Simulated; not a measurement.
**W$_{8}$BS$_{16}$: single-point calculation (part 1 of 2)**

System: W$_{8}$BS$_{16}$ (defect cell, 25 atoms in the cell).
Method: DFT, PBE, dispersion d3bj, plane waves, PAW, spin-polarised.

The structure derives from a Materials Project entry. Some settings of this run were made unusual or wrong on purpose.

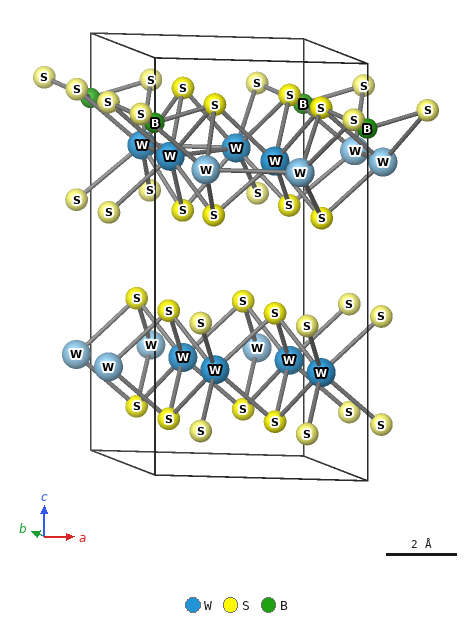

**Figure 1.** The structure as given in the input (ball-and-stick view of the cell of the calculation, seen slightly off an axis; neighbours outside the cell are drawn fainter). An atom can appear more than once, as a periodic image.

## Input
```yaml
crystal:
  lattice:
    - [6.3082133253, -1.0e-10, 0.0]
    - [-3.1541066627, -5.4630729922, 0.0]
    - [0.0, 0.0, -12.1445021927]
  atoms:
    - { symbol: W, position: [0.8316982777, 0.1670976971, 0.2470427122] }
    - { symbol: W, position: [0.3319459445, 0.1671059002, 0.2470768261] }
    - { symbol: W, position: [0.8316896928, 0.6668493582, 0.2470763302] }
    - { symbol: W, position: [0.3317946418, 0.6669993152, 0.2467880232] }
    - { symbol: W, position: [0.183835158, 0.3719228846, 0.7445269245], spin: 0.143 }
    - { symbol: W, position: [0.6643780324, 0.334410553, 0.7418370671] }
    - { symbol: W, position: [0.183961468, 0.8148298269, 0.7454685623], spin: 0.143 }
    - { symbol: W, position: [0.6268722417, 0.8149680023, 0.7445310733], spin: 0.143 }
    - { symbol: S, position: [0.8316149059, 0.16715518, 0.8818392202], spin: 0.143 }
    - { symbol: S, position: [0.3315664569, 0.1650265506, 0.8829616297], spin: 0.143 }
    - { symbol: S, position: [0.8337610543, 0.6672432851, 0.8829705511], spin: 0.143 }
    - { symbol: S, position: [0.3324821229, 0.6662950038, 0.8927258005] }
    - { symbol: S, position: [0.1648864811, 0.3332443528, 0.3764903858] }
    - { symbol: S, position: [0.6651052485, 0.3336917338, 0.3770778879] }
    - { symbol: S, position: [0.1649156433, 0.8338780351, 0.3764827189] }
    - { symbol: S, position: [0.6655517294, 0.8339086409, 0.3764902403] }
    - { symbol: S, position: [0.8334504499, 0.1653502298, 0.6176054485] }
    - { symbol: S, position: [0.3258204018, 0.1647413275, 0.6178798979] }
    - { symbol: S, position: [0.8340519174, 0.6729782508, 0.6178851181] }
    - { symbol: S, position: [0.3313038119, 0.6674855496, 0.5993408196] }
    - { symbol: S, position: [0.1648412952, 0.3329786955, 0.117505201] }
    - { symbol: S, position: [0.6651230244, 0.3336707658, 0.1174636706] }
    - { symbol: S, position: [0.1648094019, 0.8339869855, 0.1175691446] }
    - { symbol: S, position: [0.6658152473, 0.8339542121, 0.1175055698] }
    - { symbol: B, position: [-0.0018169489, 0.0005937072, 0.844448279], spin: 0.143 }
  host:
    lattice:
      - [3.1541066627, 0.0, 0.0]
      - [-1.5770533313, 2.7315364961, 0.0]
      - [0.0, 0.0, 12.1445021927]
    atoms:
      - { symbol: W, position: [0.3333333333, 0.6666666667, 0.75] }
      - { symbol: W, position: [0.6666666667, 0.3333333333, 0.25] }
      - { symbol: S, position: [0.3333333333, 0.6666666667, 0.1203349421] }
      - { symbol: S, position: [0.6666666667, 0.3333333333, 0.6203349421] }
      - { symbol: S, position: [0.3333333333, 0.6666666667, 0.3796650579] }
      - { symbol: S, position: [0.6666666667, 0.3333333333, 0.8796650579] }
basis:
  ecutwfc: 420
  xc_grid: 2
kpoints:
  mp_grid: { grid: [3, 3, 2], shift: [0.0, 0.0, 0.5] }
hamiltonian:
  xc: pbe
  dispersion: d3bj
scf:
  occupations: { method: gaussian, width: 0.01 }
  max_iter: 75
output:
  forces: true
  eigenvalues: true
magnetization:
  spin_polarized: true
  initial_magnetization: 1
```

Launch command:
```bash
dft run input.yaml --threads 4 --pin off --max-ram 10240MiB --backend cpu --events-out ev --progress --plain --runs-dir out
```

## Log
```
Warning: at least one further symmetry operation maps every atom of the structure, as the run holds it, onto an atom to within 3.23e-5 (fractional), and is not used: no operation is sought that the atoms, as the run holds them, miss by more than 2.00e-5, twice crystal.symmetry.tolerance (1.0e-5). The run uses 1 unitary operations. The run imposes no operation that its atoms and lattice do not hold. Figures that only the operations left out would make equal are not made equal, and some can differ by far more than the structure misses those operations by: interpolated phonon frequencies and what the tetrahedron methods give by atom among them (crystal.symmetry.tolerance lists what is known). If the more symmetric structure is meant (of a frozen-density pass: in the run whose state it reads), write the positions to more decimals or symmetrise them. If the atoms are displaced on purpose, the operation is rightly left out
Engine: dft, x86_64-unknown-linux-gnu
Pseudopotentials: kind: paw
Pseudopotential: W, paw, valence charge 14, recommended cutoff 420 eV (normal), W.paw
Pseudopotential: S, paw, valence charge 6, recommended cutoff 420 eV (normal), S.paw
Pseudopotential: B, paw, valence charge 3, recommended cutoff 420 eV (normal), B.paw
Functional definition: PBE
  parameter kappa = 0.804
  parameter beta = 0.06672455060314922
  exchange = pbe_x(kappa = kappa, mu = beta*pi^2/3)
  correlation = pbe_c(beta = beta)
Crystal: 25 atoms, lattice volume = 418.527 Å³
Basis set: ecut = 420 eV, 8237 PW (Γ), exchange–correlation on 90×90×180 points (8 copies of the dense FFT grid, shifted against one another)
Bands: 132, of which v1, the nominal top of the filled ones, is band 106 counted from 1 (105 counted from 0)
Symmetry: 1 space group operations
Space group: P1 (ITA 1), of the structure as read, at distance tolerance 7.5e-5 Å
Magnetic group: BNS 1.1 (UNI 1), of the structure as read, at distance tolerance 7.5e-5 Å
k-points: 9 of 18 (time reversal used)
Non-local potential: W, projectors of the file, l = 0: 3, l = 1: 2, l = 2: 2, l = 3: 1
Non-local potential: S, projectors of the file, l = 0: 2, l = 1: 2, l = 2: 2
Non-local potential: B, projectors of the file, l = 0: 2, l = 1: 2, l = 2: 1
PAW form: soft (Blöchl's): semilocal exchange-correlation on the pseudo side does not see the compensation charge
PAW one-centre angular grid: W, 590 points (default); XC on 64 Gauss nodes
PAW one-centre angular grid: S, 110 points (default); XC on 64 Gauss nodes
PAW one-centre angular grid: B, 110 points (default); XC on 64 Gauss nodes
Starting moments: Σ|m| = 1.002 μB on 25 of 25 sites
Initial wavefunctions: pseudopotential atomic-orbital guess
Functional: x = pbe(κ = 0.804, μ = 0.2195149727645171), c = pbe(β = 0.06672455060314922)
SCF iter   1: F=—  HF=-97672.718337 eV  |F-HF|=—  |Δ(HF+E_count)|=         —  Δρ=2.15e-2 (↑2.12e-2 ↓2.15e-2)  dr2=1.17e1  dr2_m=1.61e-2  M=0.333 μB ∫|m|=0.366 μB  β_m=0.30  ethr=3.10e-3  ⟨swp⟩=6.0  Hψ=10062  notcnv=0  defer=5
Mixer restart at iter 1: flushing history
preconditioner: auto → Kerker (q_TF=auto, 2.434 Å⁻¹)  [metal: Δε(μ)=0.006 eV  Ē_g=8.848 eV  σ=0.010 eV  W_gap=0.33  n_scr=110 (ndim 8)  ℏωp=22.0 eV  f_vac=0.000  D(μ)=47.16/eV (n_scr^D=658)]
spin=Collinear: Kerker preconditioning applied to the charge; magnetization (m = ρ↑ − ρ↓) channel mixes plain (no charge-response kernel on spin).
SCF iter   2: F=—  HF=-97683.112281 eV  |F-HF|=—  |Δ(HF+E_count)|=    1.04e1  Δρ=1.68e-2 (↑1.65e-2 ↓1.68e-2)  dr2=7.58e0  dr2_m=1.04e-2  M=0.333 μB ∫|m|=0.360 μB  β_m=0.62  ethr=3.10e-3  ⟨swp⟩=2.0  Hψ=2798  notcnv=0  defer=207
preconditioner: auto → Resta (q_TF=auto, 2.434 Å⁻¹)  ε∞=7.3  [insulator: Δε(μ)=0.014 eV  Ē_g=8.749 eV  σ=0.010 eV  W_gap=0.59  n_scr=110 (ndim 8)  ℏωp=22.0 eV  f_vac=0.000  D(μ)=23.84/eV (n_scr^D=222)  ε∞_Penn≈7.3]
spin=Collinear: Resta preconditioning applied to the charge; magnetization (m = ρ↑ − ρ↓) channel mixes plain (no charge-response kernel on spin).
SCF iter   3: F=—  HF=-97693.146514 eV  |F-HF|=—  |Δ(HF+E_count)|=         —  Δρ=3.27e-3 (↑3.27e-3 ↓3.19e-3)  dr2=2.61e-1  dr2_m=8.85e-4  M=0.265 μB ∫|m|=0.306 μB  β_m=0.65  ethr=3.10e-3  ⟨swp⟩=3.0  Hψ=3872  notcnv=0  defer=386
SCF iter   4: F=—  HF=-97693.414583 eV  |F-HF|=—  |Δ(HF+E_count)|=   2.68e-1  Δρ=1.66e-3 (↑1.66e-3 ↓1.58e-3)  dr2=7.12e-2  dr2_m=3.04e-4  M=0.333 μB ∫|m|=0.365 μB  β_m=0.82  ethr=1.23e-4  ⟨swp⟩=2.4  Hψ=3880  notcnv=0  defer=380
SCF iter   5: F=—  HF=-97693.465400 eV  |F-HF|=—  |Δ(HF+E_count)|=   5.08e-2  Δρ=4.18e-4 (↑4.18e-4 ↓4.09e-4)  dr2=4.51e-3  dr2_m=2.43e-5  M=0.333 μB ∫|m|=0.377 μB  β_m=0.91  ethr=3.37e-5  ⟨swp⟩=2.8  Hψ=3831  notcnv=0  defer=380
SCF iter   6: F=—  HF=-97693.469724 eV  |F-HF|=—  |Δ(HF+E_count)|=   4.32e-3  Δρ=1.56e-4 (↑1.56e-4 ↓1.54e-4)  dr2=8.89e-4  dr2_m=1.52e-6  M=0.333 μB ∫|m|=0.377 μB  β_m=0.96  ethr=2.14e-6  ⟨swp⟩=2.0  Hψ=3508  notcnv=0  defer=380
SCF iter   7: F=—  HF=-97693.470378 eV  |F-HF|=—  |Δ(HF+E_count)|=   6.54e-4  Δρ=5.54e-5 (↑5.17e-5 ↓5.54e-5)  dr2=5.77e-5  dr2_m=1.48e-6  M=0.333 μB ∫|m|=0.377 μB  β_m=0.98  ethr=4.21e-7  ⟨swp⟩=2.0  Hψ=3672  notcnv=0  defer=380
SCF iter   8: F=—  HF=-97693.470456 eV  |F-HF|=—  |Δ(HF+E_count)|=   7.82e-5  Δρ=1.62e-5 (↑1.62e-5 ↓1.59e-5)  dr2=8.84e-6  dr2_m=3.24e-8  M=0.333 μB ∫|m|=0.376 μB  β_m=0.99  ethr=2.73e-8  ⟨swp⟩=2.0  Hψ=3701  notcnv=0  defer=380
SCF iter   9: F=—  HF=-97693.470465 eV  |F-HF|=—  |Δ(HF+E_count)|=   9.12e-6  Δρ=5.19e-6 (↑5.19e-6 ↓5.10e-6)  dr2=5.76e-7  dr2_m=5.00e-9  M=0.333 μB ∫|m|=0.376 μB  β_m=0.99  ethr=4.19e-9  ⟨swp⟩=2.0  Hψ=4277  notcnv=0  defer=380
SCF iter  10: F=—  HF=-97693.470466 eV  |F-HF|=—  |Δ(HF+E_count)|=   8.99e-7  Δρ=1.51e-6 (↑1.51e-6 ↓1.45e-6)  dr2=8.41e-8  dr2_m=1.16e-10  M=0.333 μB ∫|m|=0.376 μB  β_m=1.00  ethr=2.73e-10  ⟨swp⟩=2.2  Hψ=3703  notcnv=0  defer=380
SCF iter  11: F=-97693.470466 eV  HF=-97693.470466 eV  |F-HF|=2.97e-8  |Δ(HF+E_count)|=   6.57e-8  Δρ=7.93e-7 (↑7.74e-7 ↓7.93e-7)  dr2=3.60e-8  dr2_m=6.65e-11  M=0.333 μB ∫|m|=0.376 μB  ethr=3.98e-11  ⟨swp⟩=9.5  Hψ=12358  notcnv=0
SCF 1 converged in 11 iterations: F = -97693.470466 eV  dr2 = 3.60e-8
  greatest PAW one-centre occupation: 1.000 electrons in one spin orbital (limit 2), on the W atom at site 3 (counted from 0), in its partial waves of l = 0
```

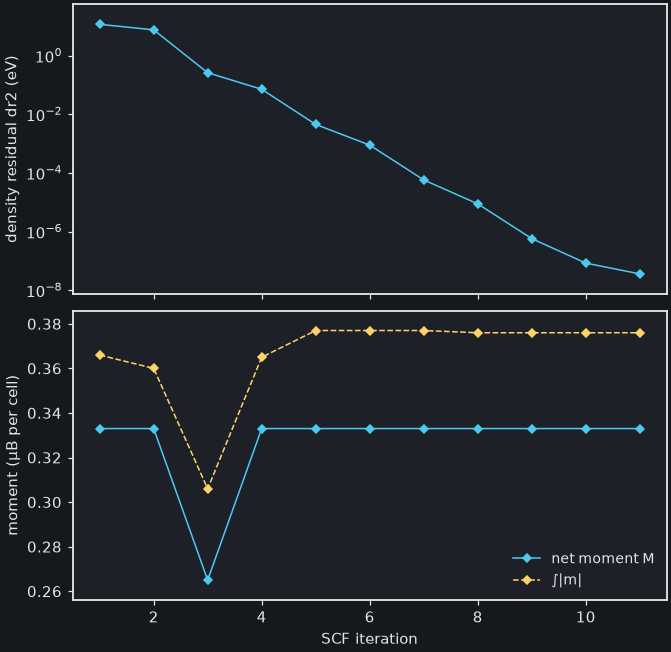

**Figure 2.** Convergence of the self-consistent field: density residual dr2 and magnetic moment against the SCF iteration. The residual falls at every step. The net moment stays at 0.3 μB per cell.

```
SCF converged after 11 iterations
Magnetization: 0.3333 μB (105.6667 up, 105.3333 down)
Absolute magnetization: 0.3763 μB (∫|ρ↑−ρ↓|, with the PAW one-centre terms)
Spin contamination: 0.0015 ħ² per cell (⟨S²⟩ above its minimum at these occupations)
Per-site moments (μB) at R_I (Å): [(0.0007703364246097995, 0.9921185360219702), (0.0012204802705946163, 0.9920234474072822), (0.0012201733149473685, 0.9920234524215024), (-0.00014689818908610665, 0.9927090437723134), (0.016990592986867316, 0.975087691575976), (0.0850545027665873, 0.9837169727597911), (-0.0007405150771867386, 0.9730877050791664), (0.016978278032134305, 0.9750415024458561), (0.002802821039887462, 0.7737294143849041), (0.007716686541420317, 0.7756860558146255), (0.007720663724762126, 0.7756250723556203), (0.005726147022228033, 0.9956217007907228), (0.00016087891771338764, 0.9920234474072822), (0.0007320245126117581, 0.9938816811681861), (0.0001761026255165217, 0.99204765707839), (0.0001609366489414435, 0.9920234524215024), (0.005517480414045474, 0.9838431599029585), (0.002472259286967358, 0.9837169727597911), (0.0024713797521297514, 0.983718059461596), (0.000628995896859686, 0.9862215685955388), (0.000899535096530491, 0.9921658809148917), (0.002267269684636326, 0.9924801497360968), (0.0009144225965303728, 0.9921970985627184), (0.0008996420519286009, 0.9921662050881569), (0.03215156193904473, 0.7737294143849041)]
Free energy (F): -97693.470466 eV
Harris-Foulkes:  -97693.470466 eV  (|F-HF|=2.97e-8)
Internal energy: -97693.470455 eV  (E = F + TS)
E sigma→0 (E₀):  -97693.470460 eV
Entropy (-TS):   -0.000011 eV (-0.000 meV/atom)
Fermi energy:    13.034959 eV
--- Per-component energies (eV) ---
  E_band       = -1356.279614
  E_kinetic    = 5391.416833
  E_local      = -13161.548203  (includes V_loc(G=0)·N_el)
  E_nonlocal   = 472.704193
  E_hartree    = 5194.895277
  E_xc         = -3733.230258
  E_vxc        = -3363.965951  (∫ρ·V_xc dr)
  E_paw        = -78184.646204  (= ΣΔE_a)
  E_vpaw       = -1084.664869  (= ΣTr[D̂ρ^β])
  E_aug_tail   = -0.000475  (compensation charges beyond the density's cutoff)
  E_ewald      = -13662.212728
  E_disp       = -10.848889  (pairwise vdW)
  E_smearing   = -0.000011  (= −TS)
  E_closure    = 0.000000  (closes the sum)
  Σ components = -97693.470466   (vs F -97693.470466, Δ=0.00e0)
```

Timing: the run behind this (25 atoms in its input) took 55 s of wall time on 4 threads of virtual AMD Turin (Zen 5), with a peak memory of 1.8 GiB. The machine was shared, so the time is rough. The program was a development build.
